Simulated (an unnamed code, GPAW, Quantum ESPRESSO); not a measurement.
# AgI: valence-band photoemission, part 2 of 7

Wanted: projected DOS of AgI, weighted into photoemission and X-ray emission spectra, at several levels of theory.

unnamed code, Quantum ESPRESSO 7.5 and GPAW 26.7.0; DFT, PBE, plane-wave PAW, default files, scalar-relativistic (the session's first sound run).

So far, pressure (GPa): step 2 (the base run) 1.83.

The database entry behind the starting cell is an old determination (1935), so it need not match the best structure at ambient conditions.

**3. With spin–orbit coupling**

This step: DFT, PBE, plane-wave PAW, default files, with spin-orbit coupling (unnamed code).

Spin–orbit coupling splits and shifts levels of heavy atoms, so the bands are solved again with spinors.

The input, input.yaml:

```yaml
crystal:
  lattice:
    - [4.59, 0.0, 0.0]
    - [-2.295, 3.9750566034, 0.0]
    - [0.0, 0.0, 7.52]
  atoms:
    - { symbol: I, position: [0.3333333333, 0.6666666667, 0.5] }
    - { symbol: I, position: [0.6666666667, 0.3333333333, 0.0] }
    - { symbol: Ag, position: [0.3333333333, 0.6666666667, 0.13] }
    - { symbol: Ag, position: [0.6666666667, 0.3333333333, 0.63] }
kpoints:
  mp_grid: { grid: [6, 6, 4] }
  band_path:
    path:
      - [[0.0, 0.0, 0.0], [0.5, 0.0, 0.0], [0.333333, 0.333333, 0.0], [0.0, 0.0, 0.0], [0.0, 0.0, 0.5], [0.5, 0.0, 0.5], [0.333333, 0.333333, 0.5], [0.0, 0.0, 0.5]]
      - [[0.5, 0.0, 0.5], [0.5, 0.0, 0.0]]
      - [[0.333333, 0.333333, 0.5], [0.333333, 0.333333, 0.0]]
    npoints: 10
scf:
  occupations: { method: fermi_dirac, width: 0.02 }
  n_extra_bands: 24
hamiltonian:
  xc: pbe
  pseudopotentials: { kind: paw_fr }
output:
  forces: true
  stress: true
  dos:
    projected: true
    de: 0.05
    e_range: [-28, 12]
    nscf_kmesh: { grid: [12, 12, 6] }
    method: { smearing: { sigma: 0.08, scheme: gaussian } }
  fatbands: true
magnetization:
  noncollinear: true
  spin_orbit: true
```

The run is started by

```console
dft run input.yaml --threads 4 --pin off --max-ram 8192MiB --backend cpu --events-out ev --progress --plain --runs-dir out
```

Numbers of over 12 decimals in the logs are rounded to 6 here.

What it wrote:

```text
[...]
non-collinear run that drives no moment, with spin-orbit: no starting moment large enough to seed its density (crystal.atoms[].spin), no starting occupations that ask for one, no magnetisation constraint and no magnetic field, so the semilocal B_xc is pinned to zero
Crystal: 4 atoms, lattice volume = 137.206 Å³
Basis set: ecut = 420 eV, 2731 PW (Γ), exchange–correlation on 64×64×108 points (8 copies of the dense FFT grid, shifted against one another)
Bands: 96, of which v1, the nominal top of the filled ones, is band 72 counted from 1 (71 counted from 0)
Symmetry: 12 space group operations + 12 with time reversal
[...]
k-points: 21 of 144 (time reversal used)
Projection manifold: j_resolved (fully-relativistic pseudo-atomic orbitals)
[...]
SCF iter   1: F=—  HF=-30220.256779 eV  |F-HF|=—  |Δ(HF+E_count)|=         —  Δρ=4.63e-2  dr2=4.51e0  dr2_m=0.00e0 (ungated)  ethr=3.10e-3  |M|=0.00e0 ∫|m|=0.00e0 μB  |m|>n=0.0e0 m-floor=0.0e0 τ_xc=0.0e0  β_m=0.30  ⟨swp⟩=8.7  Hψ=10747  notcnv=0  defer=122
[...]
spin=Noncollinear: Resta preconditioning applied to the charge; magnetization (m_x, m_y, m_z) channels mix plain (no charge-response kernel on spin).
SCF iter   2: F=—  HF=-30219.119566 eV  |F-HF|=—  |Δ(HF+E_count)|=    1.14e0  Δρ=2.17e-2  dr2=1.24e0  dr2_m=0.00e0 (ungated)  ethr=3.10e-3  |M|=0.00e0 ∫|m|=0.00e0 μB  |m|>n=0.0e0 m-floor=0.0e0 τ_xc=0.0e0  β_m=0.44  ⟨swp⟩=3.0  Hψ=2971  notcnv=0  defer=388
[...]
SCF iter   9: F=-30218.732322 eV  HF=-30218.732322 eV  |F-HF|=1.38e-8  |Δ(HF+E_count)|=   5.32e-7  Δρ=3.25e-6  dr2=1.56e-8  dr2_m=0.00e0 (ungated)  ethr=1.39e-10  |M|=0.00e0 ∫|m|=0.00e0 μB  |m|>n=0.0e0 m-floor=0.0e0 τ_xc=0.0e0  ⟨swp⟩=14.0  Hψ=11886  notcnv=0
SCF 1 converged in 9 iterations: F = -30218.732322 eV  dr2 = 1.56e-8
[...]
NSCF: frozen V_eff on 93 k-points
[...]
SCF converged after 9 iterations
Magnetization: |M| = 0.0000 μB,  M = (+0.0000, +0.0000, +0.0000) μB
Absolute magnetization: 0.0000 μB (∫|m|)
  site 0: m = (+0.0000, +0.0000, +0.0000) μB, |m| = 0.0000 μB  (R = 1.15 Å)
  site 1: m = (+0.0000, +0.0000, +0.0000) μB, |m| = 0.0000 μB  (R = 1.15 Å)
  site 2: m = (+0.0000, +0.0000, +0.0000) μB, |m| = 0.0000 μB  (R = 1.15 Å)
  site 3: m = (+0.0000, +0.0000, +0.0000) μB, |m| = 0.0000 μB  (R = 1.15 Å)
Free energy (F): -30218.732322 eV
[...]
Internal energy: -30218.732322 eV  (E = F + TS)
E sigma→0 (E₀):  -30218.732322 eV
Fermi energy:    7.580627 eV
[...]
--- Forces (eV/Å), atoms counted from 1 ---
  atom   1  I      0.00000000    -0.00000000     0.08158518
  atom   2  I     -0.00000000     0.00000000     0.08158518
  atom   3  Ag     0.00000000    -0.00000000    -0.08162106
  atom   4  Ag     0.00000000     0.00000000    -0.08162106
  max |Σ_I F_I| component: 7.17e-5 eV/Å
--- Stress (GPa, compression-positive) ---
        1.632449       0.000000      -0.000000
       -0.000000       1.632449       0.000000
       -0.000000       0.000000       2.251231
  P = ⅓ Tr σ = 1.8387 GPa (18.387 kbar)
--- Band table (eV; the first three rows and the last of 21) ---
  k-point 0: bands = [... 68 lower, 6.9739, 6.9739, 7.0060, 7.0060, 8.1515, 8.1515, 9.4681, 9.4681, ... 20 higher]
  k-point 1: bands = [... 68 lower, 6.5513, 6.5513, 6.8835, 6.8835, 8.8298, 8.8298, 9.5122, 9.5122, ... 20 higher]
  k-point 2: bands = [... 68 lower, 6.5960, 6.5960, 6.5960, 6.5960, 9.4675, 9.4675, 9.4675, 9.4675, ... 20 higher]
  k-point 20: bands = [... 68 lower, 5.6393, 5.6393, 5.7021, 5.7021, 10.6484, 10.6484, 10.7572, 10.7572, ... 20 higher]
```

Wall time 54 s (4 threads of AMD EPYC 9B45 (Zen 5), shared host); peak memory 1.8 GiB; 3.5 min of CPU time.

This step gave:

```yaml
free_energy: -30218.7323 eV
fermi_energy: 7.581 eV
pressure: 1.839 GPa
gap_on_the_k_mesh: 1.145 eV
share_of_occupied_states_in_no_projected_shell: 0.0074 of the occupied states in the window
gap_on_the_path: 1.145 eV
least_direct_gap_on_the_path: 1.145 eV
```

Electronic bands along the path, in eV, zero at the valence-band maximum; v1 is the highest filled band, c1 the lowest empty one:

```
    point     v4     v3     v2     v1    c1    c2    c3    c4
        Γ  -0.03  -0.03   0.00   0.00  1.15  1.15  2.46  2.46
        M  -1.28  -1.28  -0.85  -0.85  3.10  3.10  3.40  3.40
        K  -1.73  -1.67  -1.45  -1.45  3.96  4.11  4.11  4.32
        Γ  -0.03  -0.03   0.00   0.00  1.15  1.15  2.46  2.46
        A  -0.41  -0.41  -0.41  -0.41  2.46  2.46  2.46  2.46
        L  -1.30  -1.30  -1.30  -1.30  3.02  3.02  3.02  3.02
        H  -1.37  -1.37  -1.30  -1.30  3.64  3.64  3.75  3.75
        A  -0.41  -0.41  -0.41  -0.41  2.46  2.46  2.46  2.46
jump to L  -1.30  -1.30  -1.30  -1.30  3.02  3.02  3.02  3.02
        M  -1.28  -1.28  -0.85  -0.85  3.10  3.10  3.40  3.40
jump to H  -1.37  -1.37  -1.30  -1.30  3.64  3.64  3.75  3.75
        K  -1.73  -1.67  -1.45  -1.45  3.96  4.11  4.11  4.32
```

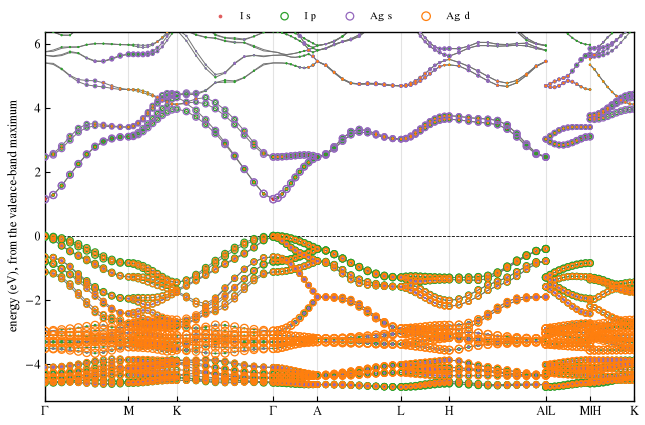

Electronic bands along the path; dots are coloured as in the legend, and their area grows with the weight.

The DOS has structure finer than the step of the table below, so its rows give means over 2 eV, whole bins alone (the curve runs from -14.6 to 9.05 eV). Peaks (eV: height): total -12.6: 15.4, -4.6: 16.4, -4.3: 17.7, -3.2: 17.5; Ag 4d -4.3: 11.7, -3.2: 16.4; I 5p -4.6: 9.13, -1.2: 4.48; I 5s -12.6: 14.6; Ag 5s -12.7: 0.721, -4.6: 1.73, 3.6: 1.98, 4.8: 0.541.

* holds the states left over by the projection beside any projected weight of its own. Table of DOS by E, zero at the valence-band maximum; means over each step; values in states/eV/cell:

```
E (eV)  total    Ag 4d     I 5p     I 5s    Ag 5s   Ag 5p*
   -12   1.96   0.0393  0.00107     1.81    0.101  0.00110
   -10      0        0        0        0        0        0
    -8      0        0        0        0        0        0
    -6      0        0        0        0        0        0
    -4   9.86     6.81     2.65   0.0146    0.350   0.0392
    -2   5.15     2.80     2.09   0.0515    0.123   0.0855
     0  0.989    0.301    0.659  0.00258  0.00889   0.0170
     2  0.478  0.00309   0.0838   0.0358    0.292   0.0631
     4   2.63   0.0141    0.351   0.0380    0.880     1.35
     6   3.37   0.0110   0.0803  0.00323    0.125     3.15
     8   2.83  0.00627   0.0320  0.00117   0.0540     2.74
```

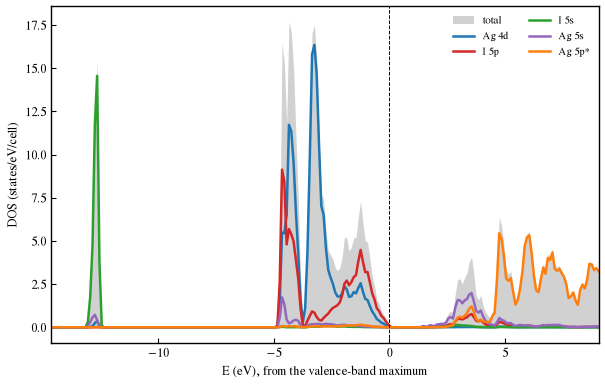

DOS, plotted against E.

Maxima picked by a test of local sharpness, so broad peaks and shoulders can be missing; peaks within 0.45 eV of a curve's cut are left out. Valence peaks, by row:

```
photon energy (eV)  binding energy (eV)  height (% of the maximum within 13 eV)  main shell  its share (%)
              21.2                4.324                                     100        I 5p          51.01
              21.2                3.224                                   83.81       Ag 4d          89.06
              21.2                1.274                                   54.91        I 5p          72.23
              40.8                4.274                                   69.03       Ag 4d          96.16
              40.8                3.224                                     100       Ag 4d          99.49
              40.8                1.324                                   22.49       Ag 4d          90.73
               100                12.72                                   23.35        I 5s          95.45
               100                4.274                                   77.59       Ag 4d          83.45
               100                3.224                                     100       Ag 4d          97.05
               100                1.324                                   29.59       Ag 4d          67.27
              1487                12.72                                   14.44        I 5s          93.91
              1487                4.274                                   80.49       Ag 4d          80.15
              1487                3.224                                     100       Ag 4d           96.7
              1487                1.274                                   32.27       Ag 4d          60.94
              5950                12.72                                   67.37        I 5s          97.69
              5950                4.324                                     100        I 5p          50.87
              5950                3.224                                   81.28       Ag 4d          86.15
              5950                1.274                                   54.98        I 5p          71.94
```

Spectra as before, but with a recipe of its own (widths, and in some runs the light), which changes peak heights and what is resolved: Gaussian 0.35 eV, Lorentzian 0.05 eV plus 0.05 times the binding energy, unpolarised light, analyser at 90°, Fermi edge at 77 K; some photon energies differ too.

Side by side:

```
                         quantity  this run  base run  difference
             gap on the path (eV)    1.1454    1.3756      -0.230
least direct gap on the path (eV)    1.1454    1.3756      -0.230
           gap on the k-mesh (eV)    1.1454    1.3756      -0.230
```

The two runs differ clearly in the gap on the path: 1.15 eV against 1.38 eV.

**4. Another volume**

This step: DFT, PBE, plane-wave PAW, default files, scalar-relativistic (unnamed code).

A changed volume shows how band widths and levels follow the bond length.

The cell differs from the one that the last finished run ended in (a 4.590 → 4.650 Å, b 4.590 → 4.650 Å, c 7.520 → 7.619 Å).

input.yaml: that of step 3 with these lines changed.

```diff
@@ -2,5 +2,5 @@
   lattice:
-    - [4.59, 0.0, 0.0]
-    - [-2.295, 3.9750566034, 0.0]
-    - [0.0, 0.0, 7.52]
+    - [4.6504016635, 0.0, 0.0]
+    - [-2.3252008318, 4.0273659785, 0.0]
+    - [0.0, 0.0, 7.6189587167]
   atoms:
@@ -20,6 +20,6 @@
   occupations: { method: fermi_dirac, width: 0.02 }
-  n_extra_bands: 24
+  n_extra_bands: 12
 hamiltonian:
   xc: pbe
-  pseudopotentials: { kind: paw_fr }
+  pseudopotentials: { kind: paw }
 output:
@@ -32,6 +32,2 @@
     nscf_kmesh: { grid: [12, 12, 6] }
-    method: { smearing: { sigma: 0.08, scheme: gaussian } }
   fatbands: true
-magnetization:
-  noncollinear: true
-  spin_orbit: true
```

What it wrote:

```text
[...]
Crystal: 4 atoms, lattice volume = 142.694 Å³
Basis set: ecut = 420 eV, 2779 PW (Γ), exchange–correlation on 64×64×108 points (8 copies of the dense FFT grid, shifted against one another)
Bands: 48, of which v1, the nominal top of the filled ones, is band 36 counted from 1 (35 counted from 0)
Symmetry: 12 space group operations
[...]
k-points: 21 of 144 (time reversal used)
[...]
SCF iter   1: F=—  HF=-30208.002459 eV  |F-HF|=—  |Δ(HF+E_count)|=         —  Δρ=9.22e-4  dr2=2.12e-3  ethr=1.77e-3  ⟨swp⟩=8.4  Hψ=4814  notcnv=0  defer=17
[...]
SCF iter   7: F=-30208.003221 eV  HF=-30208.003221 eV  |F-HF|=2.35e-8  |Δ(HF+E_count)|=   3.47e-7  Δρ=6.00e-6  dr2=6.09e-8  ethr=1.39e-10  ⟨swp⟩=12.0  Hψ=4868  notcnv=0
SCF 1 converged in 7 iterations: F = -30208.003221 eV  dr2 = 6.09e-8
[...]
SCF converged after 7 iterations
Free energy (F): -30208.003221 eV
[...]
Internal energy: -30208.003221 eV  (E = F + TS)
E sigma→0 (E₀):  -30208.003221 eV
Fermi energy:    6.899139 eV
[...]
--- Forces (eV/Å), atoms counted from 1 ---
  atom   1  I      0.00000000    -0.00000000     0.06925431
  atom   2  I     -0.00000000     0.00000000     0.06925431
  atom   3  Ag     0.00000000     0.00000000    -0.06922761
  atom   4  Ag    -0.00000000     0.00000000    -0.06922761
  max |Σ_I F_I| component: 5.34e-5 eV/Å
--- Stress (GPa, compression-positive) ---
        0.423350       0.000000       0.000000
       -0.000000       0.423350       0.000000
        0.000000       0.000000       0.872143
  P = ⅓ Tr σ = 0.5729 GPa (5.729 kbar)
--- Band table (eV; the first three rows and the last of 21) ---
  k-point 0: bands = [... 32 lower, 5.5125, 6.1741, 6.2042, 6.2042, 7.5779, 8.9230, 12.0534, 12.0534, ... 8 higher]
  k-point 1: bands = [... 32 lower, 5.6093, 5.6093, 6.0977, 6.0977, 8.2206, 8.9595, 11.8467, 12.1221, ... 8 higher]
  k-point 2: bands = [... 32 lower, 5.8487, 5.8487, 5.8487, 5.8487, 8.8798, 8.8798, 11.8874, 11.8874, ... 8 higher]
  k-point 20: bands = [... 32 lower, 4.4424, 4.4424, 5.1583, 5.1583, 10.1211, 10.1211, 11.9210, 11.9210, ... 8 higher]
```

It took 7.7 s on 4 threads; peak memory 0.73 GiB.

This step gave:

| Item | Value |
| --- | --- |
| free energy | -30208.0032 eV |
| Fermi energy | 6.899 eV |
| pressure | 0.5729 GPa |
| gap on the k-mesh | 1.374 eV |
| share of occupied states in no projected shell | 0.0069 of the occupied states in the window |
| gap on the path | 1.374 eV |
| least direct gap on the path | 1.374 eV |

The electronic bands at the labelled points (eV, zero at the valence-band maximum; v1 is the highest filled band, c1 the lowest empty one):

```
    point     v4     v3     v2     v1    c1    c2    c3    c4
        Γ  -0.69  -0.03   0.00   0.00  1.37  2.72  5.85  5.85
        M  -2.04  -1.66  -0.95  -0.62  3.33  3.66  4.87  5.83
        K  -2.39  -1.41  -1.41  -1.16  4.43  4.43  4.47  6.78
        Γ  -0.69  -0.03   0.00   0.00  1.37  2.72  5.85  5.85
        A  -0.36  -0.36  -0.36  -0.36  2.68  2.68  5.68  5.68
        L  -1.15  -1.15  -1.14  -1.14  3.28  3.28  4.96  4.96
        H  -1.76  -1.76  -1.05  -1.05  3.92  3.92  5.72  5.72
        A  -0.36  -0.36  -0.36  -0.36  2.68  2.68  5.68  5.68
jump to L  -1.15  -1.15  -1.14  -1.14  3.28  3.28  4.96  4.96
        M  -2.04  -1.66  -0.95  -0.62  3.33  3.66  4.87  5.83
jump to H  -1.76  -1.76  -1.05  -1.05  3.92  3.92  5.72  5.72
        K  -2.39  -1.41  -1.41  -1.16  4.43  4.43  4.47  6.78
```

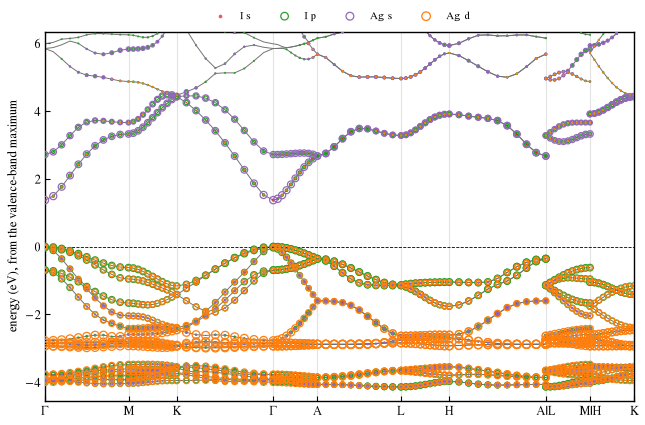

Electronic bands along the path; dots are coloured as in the legend, and their area grows with the weight.

The DOS has structure finer than the step of the table below, so its rows give means over 1 eV, whole bins alone (the curve runs from -14.1 to 9.32 eV). Peaks (eV: height): total -12.3: 25.5, -3.8: 28.1, -2.9: 46.7, 5.0: 8.13; Ag 4d -3.8: 16.8, -2.9: 46.2; I 5p -4.1: 9.46, -3.8: 10.6, -1.0: 5.00; I 5s -12.3: 24.3; Ag 5s -12.4: 0.776, -4.1: 2.14, -3.7: 0.929, 3.7: 2.25.

* holds the states left over by the projection beside any projected weight of its own. Table of DOS by E, zero at the valence-band maximum; means over each step; values in states/eV/cell:

```
E (eV)   total    Ag 4d     I 5p     I 5s    Ag 5s   Ag 5p*
   -13   0.206  0.00114   8.7e-5    0.175   0.0286   4.2e-5
   -12    3.79   0.0695  0.00167     3.54    0.172  0.00182
   -11       0        0        0        0        0        0
   -10       0        0        0        0        0        0
    -9       0        0        0        0        0        0
    -8       0        0        0        0        0        0
    -7       0        0        0        0        0        0
    -6       0        0        0        0        0        0
    -5       0        0        0        0        0        0
    -4    11.7     6.12     4.88  0.00696    0.623   0.0465
    -3    9.70     9.20    0.317   0.0342    0.107   0.0338
    -2    4.08     2.27     1.52   0.0621    0.169   0.0622
    -1    5.68     1.97     3.52   0.0199   0.0626    0.110
     0   0.872    0.275    0.582   9.5e-4  0.00295   0.0103
     1  6.1e-4        0   2.5e-5   1.0e-4   4.8e-4        0
     2   0.141  0.00161   0.0222   0.0169   0.0981  0.00270
     3    1.55  0.00734    0.289   0.0812    0.929    0.247
     4    2.30   0.0108    0.476   0.0379     1.22    0.552
     5    3.04   0.0142    0.133  0.00572    0.216     2.68
     6    3.43  0.00937   0.0683  0.00202   0.0967     3.26
     7    3.61  0.00947   0.0599  0.00263    0.103     3.43
     8    2.29  0.00461   0.0262   7.3e-4   0.0385     2.22
```

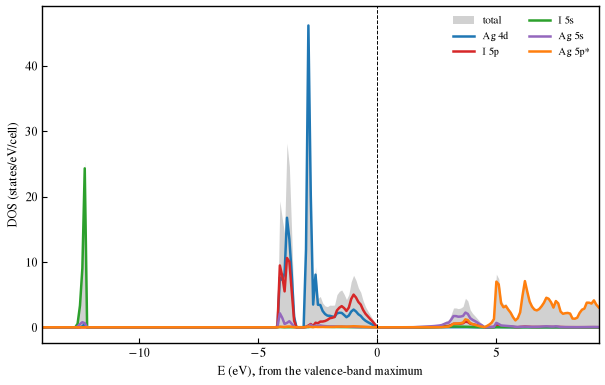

DOS, plotted against E.

Maxima picked by a test of local sharpness, so broad peaks and shoulders can be missing; peaks within 0.45 eV of a curve's cut are left out. Valence peaks, by row:

```
photon energy (eV)  binding energy (eV)  height (% of the maximum within 13 eV)  main shell  its share (%)
              21.2                3.751                                     100        I 5p          74.09
              21.2                2.851                                   56.43       Ag 4d          94.27
              21.2                1.451                                   30.68        I 5p          85.68
              21.2               0.9515                                   44.34        I 5p          88.36
                60                3.751                                   49.53       Ag 4d          98.04
                60                2.851                                     100       Ag 4d          99.94
                60                1.551                                   8.838       Ag 4d          96.23
                60               0.9515                                   10.08       Ag 4d          95.11
              1487                 12.3                                   28.04        I 5s          95.52
              1487                3.751                                   62.75       Ag 4d          76.78
              1487                2.851                                     100       Ag 4d          99.16
              1487                1.501                                   13.49       Ag 4d          61.84
              1487               0.9515                                   17.06       Ag 4d          55.76
              5415                 12.3                                     100        I 5s          98.28
              5415                3.751                                   63.72        I 5p          54.16
              5415                2.851                                    58.8       Ag 4d          96.06
              5415                1.501                                   17.57        I 5p          69.28
              5415               0.9515                                   24.02        I 5p          75.99
```

Spectra as before, but with a recipe of its own (widths, and in some runs the light), which changes peak heights and what is resolved: Gaussian 0.2 eV, Lorentzian 0.05 eV plus 0 times the binding energy, linear light, analyser at 0°, Fermi edge at 300 K; some photon energies differ too.

Side by side:

```
                         quantity  this run  base run  difference
             gap on the path (eV)    1.3737    1.3756    -0.00190
least direct gap on the path (eV)    1.3737    1.3756    -0.00190
           gap on the k-mesh (eV)    1.3737    1.3756    -0.00193
```

(Continued in part 3 of 7.)

[Logs are printed without paths, hosts, clocks, repeated set-up lines and the standing remarks that a program may print on its own settings, such as how far it seeks lower states.]

[Hosts, paths, dates, database ids (printed as entryN), source tags and the programs' standing remarks are cut or masked in the printed files.]

[Maps of the electrostatic potential energy from the unnamed code leave out the sawtooth potential of an applied field or a dipole correction, so their vacuum need not be flat; work functions include it.]

[Peak lists hold at most the 14 tallest peaks of each spectrum; further lines can be left out.]
